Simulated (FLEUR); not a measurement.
## Energy of GaGe$_{3}$ along an even scaling of the cell

System: GaGe$_{3}$ (4 atoms in the cell).
Method: Kohn-Sham DFT of a periodic cell, PBE, all-electron, no spin polarisation (FLEUR MaX-R8.1 (later development tree)).

The 5 runs differ only in the geometry, by an even scaling of the cell at fixed fractional positions. The structure derives from a Materials Project entry.

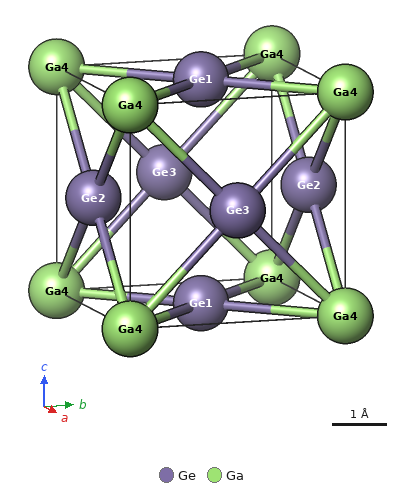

Figure 1. The structure of run 3 (ball-and-stick view of the cell of the calculation, seen slightly off an axis; atoms are numbered from 1 in the order of the input). An atom can appear more than once, as a periodic image.

**Input of run 3**
```
<?xml version="1.0" encoding="UTF-8" standalone="no"?>
<fleurInput fleurInputVersion="0.39">
   <comment>
      GaGe3                                                                                               
   </comment>
   <calculationSetup>
      <cutoffs Kmax="4.1" Gmax="12.7" GmaxXC="12.7" numbands="0"/>
      <scfLoop itmax="60" minDistance="0.00001" maxIterBroyd="15" imix="Anderson" alpha="0.05" precondParam="0.0" spinf="2.0" sdNocoIR="T"/>
      <coreElectrons ctail="T" frcor="F" kcrel="0" coretail_lmax="0"/>
      <xcFunctional name="pbe" relativisticCorrections="F"/>
      <magnetism jspins="1"/>
      <soc l_soc="F" theta="0.0" phi="0.0" spav="F"/>
      <expertModes spex="0" secvar="F"/>
      <geometryOptimization l_f="F" forcealpha="1.0" forcemix="BFGS" epsdisp="0.00001" epsforce="0.00001"/>
      <ldaU l_linMix="F" mixParam="0.05" spinf="1.0"/>
   </calculationSetup>
   <cell>
      <bzIntegration valenceElectrons="87.0" mode="hist" fermiSmearingEnergy="0.00183747">
         <kPointListSelection listName="default-1"/>
         <!-- k-points included here -->
         <xi:include xmlns:xi="http://www.w3.org/2001/XInclude" href="kpts.xml"> </xi:include>
      </bzIntegration>
      <!-- symmetry operations included here -->
      <xi:include xmlns:xi="http://www.w3.org/2001/XInclude" href="sym.xml"> </xi:include>
      <bulkLattice scale="1.0000000000">
         <bravaisMatrix>
            <row-1>    8.0851289734128624     0.0000000000000000     0.0000000000000000</row-1>
            <row-2>    0.0000000000000000     8.0851289734128624     0.0000000000000000</row-2>
            <row-3>    0.0000000000000000     0.0000000000000000     8.0851289734128624</row-3>
         </bravaisMatrix>
      </bulkLattice>
   </cell>
   <atomSpecies>
      <species name="Germanium (Ge)" element="Ge" atomicNumber="32">
         <mtSphere radius="2.57" gridPoints="877" logIncrement="0.014"/>
         <atomicCutoffs lmax="10" lnonsphr="10"/>
         <electronConfig flipSpins="F">
            <coreConfig>(1s1/2) (2s1/2) (2p1/2) (2p3/2)</coreConfig>
            <valenceConfig>(3s1/2) (3p1/2) (3p3/2) (4s1/2) (3d3/2) (3d5/2) (4p1/2) (4p3/2)</valenceConfig>
            <stateOccupation state="(4p1/2)" spinUp="0.333333" spinDown="0.333333"/>
            <stateOccupation state="(4p3/2)" spinUp="0.666667" spinDown="0.666667"/>
         </electronConfig>
         <energyParameters s="4" p="4" d="3" f="4"/>
         <lo type="SCLO" l="0" n="3" eDeriv="0"/>
         <lo type="SCLO" l="1" n="3" eDeriv="0"/>
         <lo type="SCLO" l="1" n="3" eDeriv="1"/>
         <lo type="HELO" l="2" n="4" eDeriv="0"/>
         <lo type="HELO" l="2" n="4" eDeriv="1"/>
         <lo type="SCLO" l="3" n="4" eDeriv="2"/>
      </species>
      <species name="Gallium (Ga)" element="Ga" atomicNumber="31">
         <mtSphere radius="2.57" gridPoints="877" logIncrement="0.014"/>
         <atomicCutoffs lmax="10" lnonsphr="10"/>
         <electronConfig flipSpins="F">
            <coreConfig>(1s1/2) (2s1/2) (2p1/2) (2p3/2)</coreConfig>
            <valenceConfig>(3s1/2) (3p1/2) (3p3/2) (4s1/2) (3d3/2) (3d5/2) (4p1/2) (4p3/2)</valenceConfig>
            <stateOccupation state="(4p1/2)" spinUp="0.166667" spinDown="0.166667"/>
            <stateOccupation state="(4p3/2)" spinUp="0.333333" spinDown="0.333333"/>
         </electronConfig>
         <energyParameters s="4" p="4" d="3" f="4"/>
         <lo type="SCLO" l="0" n="3" eDeriv="0"/>
         <lo type="SCLO" l="1" n="3" eDeriv="0"/>
         <lo type="SCLO" l="1" n="3" eDeriv="1"/>
         <lo type="HELO" l="2" n="4" eDeriv="0"/>
         <lo type="HELO" l="2" n="4" eDeriv="1"/>
         <lo type="SCLO" l="3" n="4" eDeriv="2"/>
      </species>
   </atomSpecies>
   <atomGroups>
      <atomGroup species="Germanium (Ge)">
         <relPos label="                   1">1.000/2.000 1.000/2.000 .0000000000</relPos>
         <relPos label="                   2">1.000/2.000 .0000000000 1.000/2.000</relPos>
         <relPos label="                   3">.0000000000 1.000/2.000 1.000/2.000</relPos>
         <force calculate="T" relaxXYZ="TTT"/>
      </atomGroup>
      <atomGroup species="Gallium (Ga)">
         <relPos label="                   4">.0000000000 .0000000000 .0000000000</relPos>
         <force calculate="T" relaxXYZ="TTT"/>
      </atomGroup>
   </atomGroups>
   <output dos="F" band="F" slice="F">
      <checks vchk="F" cdinf="F"/>
      <bandDOS minEnergy="-.5*Htr" maxEnergy="0.5*Htr" sigma="0.015" storeEVData="T"/>
      <vacuumDOS vacdos="F" integ="F" star="F" nstars="0" locx1="0.0" locy1="0.0" locx2="0.0" locy2="0.0" nstm="0" tworkf="0.0"/>
      <unfoldingBand unfoldBand="F" supercellX="1" supercellY="1" supercellZ="1"/>
      <plotting iplot="0" polar="F">
         <plot TwoD="T" vec1="  1.0  0.0  0.0" vec2="  0.0  1.0  0.0" vec3="  0.0  0.0  1.0" zero="  0.0  0.0  0.0" file="plot"/>
      </plotting>
      <chargeDensitySlicing numkpt="0" minEigenval="0.0" maxEigenval="0.0" nnne="0" pallst="F"/>
      <specialOutput eonly="F"/>
      <moessbauerParams electricFieldGradient="T" isomerShift="T" coreHyperfine="T" valenceHyperfine="T"/>
      <magneticCircularDichroism mcd="F" energyLo="-10.0" energyUp="0.0"/>
   </output>
  <!-- We include the file relax.xml here to enable relaxations (see documentation) -->
  <xi:include xmlns:xi="http://www.w3.org/2001/XInclude" href="relax.xml"> <xi:fallback/> </xi:include>
</fleurInput>
```

Command:
```bash
inpgen -f crystal.txt -profile fastHighL; fleur_MPI
```

Run 4 has the same physical settings and fractional positions; its lattice vectors (Å) are:
```
   4.334768    0.000000    0.000000
   0.000000    4.334768    0.000000
   0.000000    0.000000    4.334768
```

**Results, with one run withheld**

```tsv
run	volume per atom (Å³)	free energy per atom, from the lowest run given (meV)
1	18.405	13.88
2	18.796	5.94
3	19.580	0.00
4	20.363	?
5	20.754	11.05
```

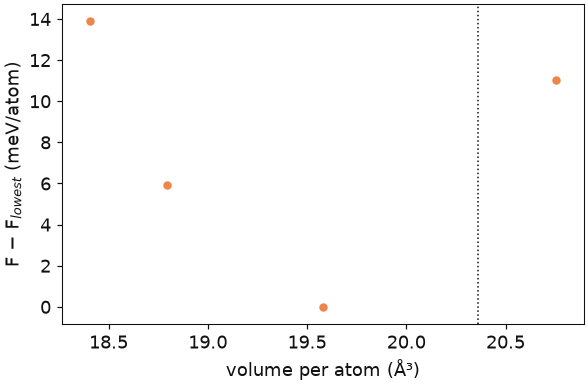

Figure 2. Free energy per atom of the runs given; the dotted line marks run 4.

Fit the runs given and predict run 4.

A quadratic polynomial in V^(−2/3) (the Birch–Murnaghan form), fitted to the 4 runs given, misses them by at most 0.04 meV per atom. With x = V^(−2/3) − 0.13874 Å⁻², it reads F = 0.48625 + 912.87 x + 4.0835e+05 x² (meV per atom). At run 4 it gives 5.03 meV per atom, and the run itself gives 5.08. The fit has its minimum at 19.587 Å³ per atom, where V d²F/dV² gives 56.2 GPa: the bulk modulus at this level, since symmetry fixes the shape and the positions.

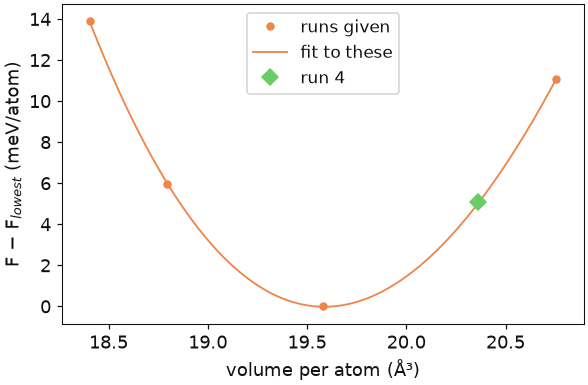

Figure 3. The fit and the withheld run.

**Output (run 4)**
```
Welcome to FLEUR        (www.flapw.de)
      MaX-Release 8.1          (www.max-centre.eu)

 ========== k-point set info ==========
 Selected k-point list: default-1
 k-point list type: mesh
 6 x 6 x 6
 Number of k points: 20

 ------------Calculation Setup---------------------------
 Number of MPI-tasks      :            1
 Number of PE/node        :            1
 Number of OMP-threads    :            1
 Most efficient MPI parallelization for:
           1           2           4           5          10          20
 Additional eigenvalue parallelization possible
 Number of basis functions:          824
 Approximate size of matrices (H+S) per k-point:         0.010 GB
 --------------------------------------------------------

 Iteration:     1   Distance:       3.44770364 me/bohr^3

 Iteration:     2   Distance:       3.15162545 me/bohr^3

 Iteration:     3   Distance:       1.53344450 me/bohr^3

 Iteration:     4   Distance:       0.36726907 me/bohr^3

 Iteration:     5   Distance:       0.33129422 me/bohr^3

 Iteration:     6   Distance:       0.10861648 me/bohr^3

 Iteration:     7   Distance:       0.01632005 me/bohr^3

 Iteration:     8   Distance:       0.01518972 me/bohr^3

 Iteration:     9   Distance:       0.00471449 me/bohr^3

 Iteration:    10   Distance:       0.00085246 me/bohr^3

 Iteration:    11   Distance:       0.00084769 me/bohr^3

 Iteration:    12   Distance:       0.00018391 me/bohr^3

 Iteration:    13   Distance:       0.00000965 me/bohr^3

 ********************************************************************
 Run finished successfully
 Stop message:
   all done
 ********************************************************************
```

Time and hardware: 5 timed runs behind this (PBE equation of state; inputs of 4 atoms) needed 87 s to 1.8 min of wall time each (median 98 s), on one thread of Intel Xeon at 2.7 GHz. The hosts were shared with other jobs, which can slow a run.
